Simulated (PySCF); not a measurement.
# CH4O (methanol): SVWN5/STO-3G

Aim: the vertical ionisation energy of CH4O (methanol) at SVWN5/STO-3G, from 2 runs. The job is set up through a Python script.

The calculation is run with PySCF 2.14.0.

6 further runs of the same task are left out: 6 set aside as unsound or not needed.

**Measured values to compare with.**

NIST CCCBDB quotes, for the gas: vertical ionisation energy 10.96 eV.

The runs below are set against these values where they give the same quantity.

**1. The molecule**

CH4O has 6 atoms, charge 0, and is taken as a singlet. SMILES: `CO`. The shape is that of a PBE0-D4/def2-TZVP optimisation.

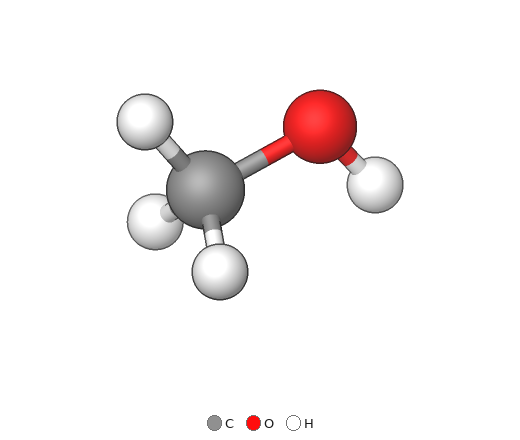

Viewed from a chosen angle; carbon grey, oxygen red, hydrogen white.

**2. The energy at SVWN5/STO-3G**

The input, input.py:

```python
# CO
from pyscf import gto, dft

system = gto.M(
    atom='''
C     -0.088400    -0.207400    -0.275700
O     -0.165000     0.316500     1.030100
H     -0.864700    -0.968400    -0.360900
H      0.878800    -0.683600    -0.479200
H     -0.272700     0.554400    -1.043400
H      0.512100     0.988500     1.129100
''',
    verbose=4,
    basis='sto-3g',
    max_memory=1860,
)

mf = dft.RKS(system)
mf.xc = 'svwn'
mf.grids.level = 5
mf.conv_tol = 1e-10
mf.kernel()
if not mf.converged:
    mf = mf.newton().run(mf.mo_coeff, mf.mo_occ)

e_final = mf.e_tot
print(f'total energy: {e_final:.8f} hartree')
```

Command:

```sh
$ OMP_NUM_THREADS=1 python input.py
```

The program printed:

```text
PySCF version 2.14.0

[INPUT] num. atoms = 6
[INPUT] num. electrons = 18
[INPUT] charge = 0
[INPUT] spin (= nelec alpha-beta = 2S) = 0
[INPUT] symmetry False subgroup None
[INPUT] Mole.unit = angstrom
[INPUT] Symbol           X                Y                Z      unit          X                Y                Z       unit  Magmom
[INPUT]  1 C     -0.088400000000  -0.207400000000  -0.275700000000 AA   -0.167051789412  -0.391929198235  -0.520997492543 Bohr   0.0
[INPUT]  2 O     -0.165000000000   0.316500000000   1.030100000000 AA   -0.311804810553   0.598098318425   1.946606880914 Bohr   0.0
[INPUT]  3 H     -0.864700000000  -0.968400000000  -0.360900000000 AA   -1.634046179911  -1.830010779029  -0.682002158356 Bohr   0.0
[INPUT]  4 H      0.878800000000  -0.683600000000  -0.479200000000 AA    1.660691318268  -1.291816778753  -0.905556758892 Bohr   0.0
[INPUT]  5 H     -0.272700000000   0.554400000000  -1.043400000000 AA   -0.515328314169   1.047664163459  -1.971740238371 Bohr   0.0
[INPUT]  6 H      0.512100000000   0.988500000000   1.129100000000 AA    0.967728748390   1.867994274133   2.133689767246 Bohr   0.0

nuclear repulsion = 40.4580026256667
number of shells = 10
number of NR pGTOs = 42
number of NR cGTOs = 14
basis = sto-3g
ecp = {}

******** <class 'pyscf.dft.rks.RKS'> ********
method = RKS
initial guess = minao
damping factor = 0
level_shift factor = 0
DIIS = <class 'pyscf.scf.diis.CDIIS'>
diis_start_cycle = 1
diis_space = 8
diis_damp = 0
SCF conv_tol = 1e-10
SCF conv_tol_grad = None
SCF max_cycles = 50
direct_scf = True
direct_scf_tol = 1e-13
XC library pyscf.dft.libxc version 7.0.0
    S. Lehtola, C. Steigemann, M. J.T. Oliveira, and M. A.L. Marques.,  SoftwareX 7, 1–5 (2018)
XC functionals = svwn
    P. A. M. Dirac.,  Math. Proc. Cambridge Philos. Soc. 26, 376 (1930)
    F. Bloch.,  Z. Phys. 57, 545 (1929)
    S. H. Vosko, L. Wilk, and M. Nusair.,  Can. J. Phys. 58, 1200 (1980)
radial grids:
    Treutler-Ahlrichs [JCP 102, 346 (1995); DOI:10.1063/1.469408] (M4) radial grids

becke partition: Becke, JCP 88, 2547 (1988); DOI:10.1063/1.454033
pruning grids: <function nwchem_prune>
grids dens level: 5
symmetrized grids: False
atomic radii adjust function: <function treutler_atomic_radii_adjust>
small_rho_cutoff = 0
Set gradient conv threshold to 1e-05
Initial guess from minao.
tot grids = 180120
init E= -113.299755840831
  HOMO = -0.276574478813275  LUMO = 0.191676612789211  gap/eV = 12.74176
cycle= 1 E= -113.150989904682  delta_E= 0.149  |g|= 0.437  |ddm|= 2.72
  HOMO = 0.0812197986653497  LUMO = 0.352938661730002  gap/eV = 7.39385
cycle= 2 E= -113.108962276792  delta_E= 0.042  |g|= 0.591  |ddm|= 1.49
  HOMO = -0.0626866632400441  LUMO = 0.293417708382791  gap/eV = 9.69009
cycle= 3 E= -113.216233511888  delta_E= -0.107  |g|= 0.0447  |ddm|= 0.865
  HOMO = -0.0655560060724334  LUMO = 0.286493586711653  gap/eV = 9.57976
cycle= 4 E= -113.216785781643  delta_E= -0.000552  |g|= 0.0158  |ddm|= 0.078
  HOMO = -0.0639906848465956  LUMO = 0.288712624224574  gap/eV = 9.59755
cycle= 5 E= -113.216861395444  delta_E= -7.56e-05  |g|= 0.000847  |ddm|= 0.0209
  HOMO = -0.0642128857877508  LUMO = 0.288451795413212  gap/eV = 9.59649
cycle= 6 E= -113.216861758121  delta_E= -3.63e-07  |g|= 7.28e-05  |ddm|= 0.00198
  HOMO = -0.0642203088329298  LUMO = 0.288446278639554  gap/eV = 9.59655
cycle= 7 E= -113.216861760335  delta_E= -2.21e-09  |g|= 9.72e-06  |ddm|= 0.00016
  HOMO = -0.0642234818147102  LUMO = 0.288443916469096  gap/eV = 9.59657
cycle= 8 E= -113.216861760372  delta_E= -3.65e-11  |g|= 8.28e-07  |ddm|= 1.86e-05
  HOMO = -0.0642236311663447  LUMO = 0.288443911360543  gap/eV = 9.59657
Extra cycle  E= -113.216861760372  delta_E= -3.41e-13  |g|= 5.47e-07  |ddm|= 2.61e-06
converged SCF energy = -113.216861760372
total energy: -113.21686176 hartree
```

It took 1.7 s on 1 thread of Arm Neoverse V1, shared host; peak memory 0.14 GiB.

**3. The doublet cation**

The input, input.py:

```python
from pyscf import gto, dft

molecule = gto.Mole()
molecule.atom = '''
C       -0.088400      -0.207400      -0.275700
O       -0.165000       0.316500       1.030100
H       -0.864700      -0.968400      -0.360900
H        0.878800      -0.683600      -0.479200
H       -0.272700       0.554400      -1.043400
H        0.512100       0.988500       1.129100
'''
molecule.max_memory = 1860
molecule.basis = 'sto-3g'
molecule.verbose = 4
molecule.charge = 1
molecule.spin = 1
molecule.build()

mf = dft.UKS(molecule)
mf.xc = 'svwn'
mf.grids.level = 5
mf.conv_tol = 1e-10
mf.kernel()
if not mf.converged:
    mf = mf.newton().run(mf.mo_coeff, mf.mo_occ)

etot = mf.e_tot
print('Final energy', etot)
```

Command:

```sh
$ OMP_NUM_THREADS=1 python input.py
```

The program printed:

```text
PySCF version 2.14.0

[INPUT] num. atoms = 6
[INPUT] num. electrons = 17
[INPUT] charge = 1
[INPUT] spin (= nelec alpha-beta = 2S) = 1
[INPUT] symmetry False subgroup None
[INPUT] Mole.unit = angstrom
[INPUT] Symbol           X                Y                Z      unit          X                Y                Z       unit  Magmom
[INPUT]  1 C     -0.088400000000  -0.207400000000  -0.275700000000 AA   -0.167051789412  -0.391929198235  -0.520997492543 Bohr   0.0
[INPUT]  2 O     -0.165000000000   0.316500000000   1.030100000000 AA   -0.311804810553   0.598098318425   1.946606880914 Bohr   0.0
[INPUT]  3 H     -0.864700000000  -0.968400000000  -0.360900000000 AA   -1.634046179911  -1.830010779029  -0.682002158356 Bohr   0.0
[INPUT]  4 H      0.878800000000  -0.683600000000  -0.479200000000 AA    1.660691318268  -1.291816778753  -0.905556758892 Bohr   0.0
[INPUT]  5 H     -0.272700000000   0.554400000000  -1.043400000000 AA   -0.515328314169   1.047664163459  -1.971740238371 Bohr   0.0
[INPUT]  6 H      0.512100000000   0.988500000000   1.129100000000 AA    0.967728748390   1.867994274133   2.133689767246 Bohr   0.0

nuclear repulsion = 40.4580026256667
number of shells = 10
number of NR pGTOs = 42
number of NR cGTOs = 14
basis = sto-3g
ecp = {}

******** <class 'pyscf.dft.uks.UKS'> ********
method = UKS
initial guess = minao
damping factor = 0
level_shift factor = 0
DIIS = <class 'pyscf.scf.diis.CDIIS'>
diis_start_cycle = 1
diis_space = 8
diis_damp = 0
SCF conv_tol = 1e-10
SCF conv_tol_grad = None
SCF max_cycles = 50
direct_scf = True
direct_scf_tol = 1e-13
number electrons alpha = 9  beta = 8
XC library pyscf.dft.libxc version 7.0.0
    S. Lehtola, C. Steigemann, M. J.T. Oliveira, and M. A.L. Marques.,  SoftwareX 7, 1–5 (2018)
XC functionals = svwn
    P. A. M. Dirac.,  Math. Proc. Cambridge Philos. Soc. 26, 376 (1930)
    F. Bloch.,  Z. Phys. 57, 545 (1929)
    S. H. Vosko, L. Wilk, and M. Nusair.,  Can. J. Phys. 58, 1200 (1980)
radial grids:
    Treutler-Ahlrichs [JCP 102, 346 (1995); DOI:10.1063/1.469408] (M4) radial grids

becke partition: Becke, JCP 88, 2547 (1988); DOI:10.1063/1.454033
pruning grids: <function nwchem_prune>
grids dens level: 5
symmetrized grids: False
atomic radii adjust function: <function treutler_atomic_radii_adjust>
small_rho_cutoff = 0
Set gradient conv threshold to 1e-05
tot grids = 180120
init E= -113.299755840831
[... the frontier-level lines of each cycle are left out ...]

cycle= 1 E= -112.905431218376  delta_E= 0.394  |g|= 0.12  |ddm|= 1.94
cycle= 2 E= -112.897885492031  delta_E= 0.00755  |g|= 0.174  |ddm|= 0.384
cycle= 3 E= -112.91600278181  delta_E= -0.0181  |g|= 0.037  |ddm|= 0.242
cycle= 4 E= -112.916982886683  delta_E= -0.00098  |g|= 0.0129  |ddm|= 0.0702
cycle= 5 E= -112.917115550435  delta_E= -0.000133  |g|= 0.00181  |ddm|= 0.0186
cycle= 6 E= -112.917118011432  delta_E= -2.46e-06  |g|= 0.000323  |ddm|= 0.00322
cycle= 7 E= -112.917118124882  delta_E= -1.13e-07  |g|= 2.81e-05  |ddm|= 0.000692
cycle= 8 E= -112.917118125823  delta_E= -9.41e-10  |g|= 7.83e-06  |ddm|= 8.03e-05
cycle= 9 E= -112.917118125883  delta_E= -5.92e-11  |g|= 1.01e-06  |ddm|= 1.6e-05
Extra cycle  E= -112.917118125882  delta_E= 8.81e-13  |g|= 1.67e-06  |ddm|= 3.96e-06
converged SCF energy = -112.917118125882  <S^2> = 0.75125459  2S+1 = 2.0012542
Final energy -112.91711812588164
```

It took 2.3 s on 1 thread of Arm Neoverse V1, shared host; peak memory 0.14 GiB.

**4. What came out**

Level: SVWN5/STO-3G.

| quantity | value |
| --- | --- |
| singlet CH4O: total energy | -113.21686 Eh |
| singlet CH4O: dipole moment | 1.38 D |
| singlet CH4O: HOMO energy | -1.75 eV |
| singlet CH4O: LUMO energy | 7.85 eV |
| singlet CH4O: HOMO–LUMO gap | 9.60 eV |
| doublet cation: total energy | -112.91712 Eh |
| doublet cation: HOMO energy (highest over α and β) | -15.54 eV |
| doublet cation: LUMO energy (lowest over α and β) | -14.15 eV |
| doublet cation: ⟨S²⟩ | 0.751 |
| vertical ionisation energy (to the doublet cation) | 8.156 eV |

In words: The vertical ionisation energy comes to 8.16 eV (188 kcal/mol). −ε(HOMO) before ionisation, 1.75 eV, is 6.41 eV below this ionisation energy. The measured vertical value is 10.96 eV (NIST CCCBDB): this level is 2.80 eV (26 %) too low. In a minimal basis such a difference can be off by several eV, whatever the method. Mulliken charges (singlet CH4O) run from -0.28 on O2 to +0.21 on H6.
